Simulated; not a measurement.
# Gd₂InNi₂: which moments are parallel?

Gd₂InNi₂ in the orthorhombic space group Cmmm. Collinear spins, PBEsol+U. Red arrows stand for moments up, blue ones for moments down; the arrows' direction in space is only a way to draw them. Other atoms are drawn small. Thin lines mark a cell that repeats in the calculation.

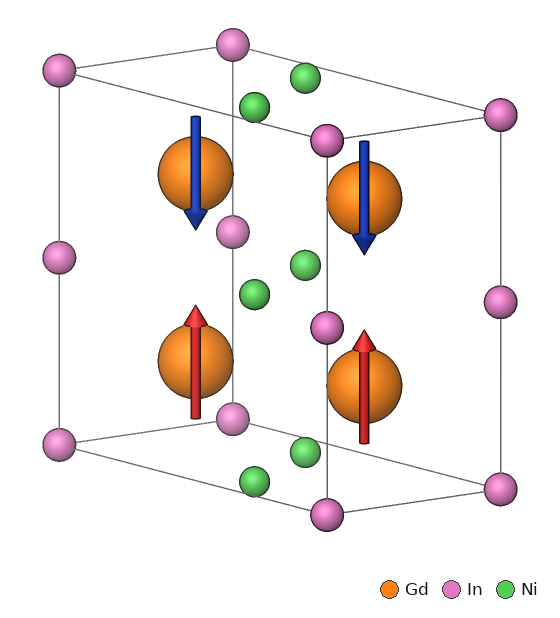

The Gd atoms carry 7.06 μB each, as the program attributes them to the atoms. Counted once each, as many moments point up as down, so the order is antiferromagnetic. Seen from any one Gd atom, of the 4 Gd at 3.76 Å, 2 are parallel and 2 antiparallel; both Gd at 3.87 Å are parallel; the one Gd at 3.90 Å is parallel. Whether this order is the lowest in energy takes runs of other orders to tell.

The run (SCF, PBEsol+U, spin-polarised, Gd2InNi2, 10 atoms, k-mesh 10×10×5, cutoff 420 eV) took 1.7 min on 4 threads of Arm Neoverse V1, shared host.
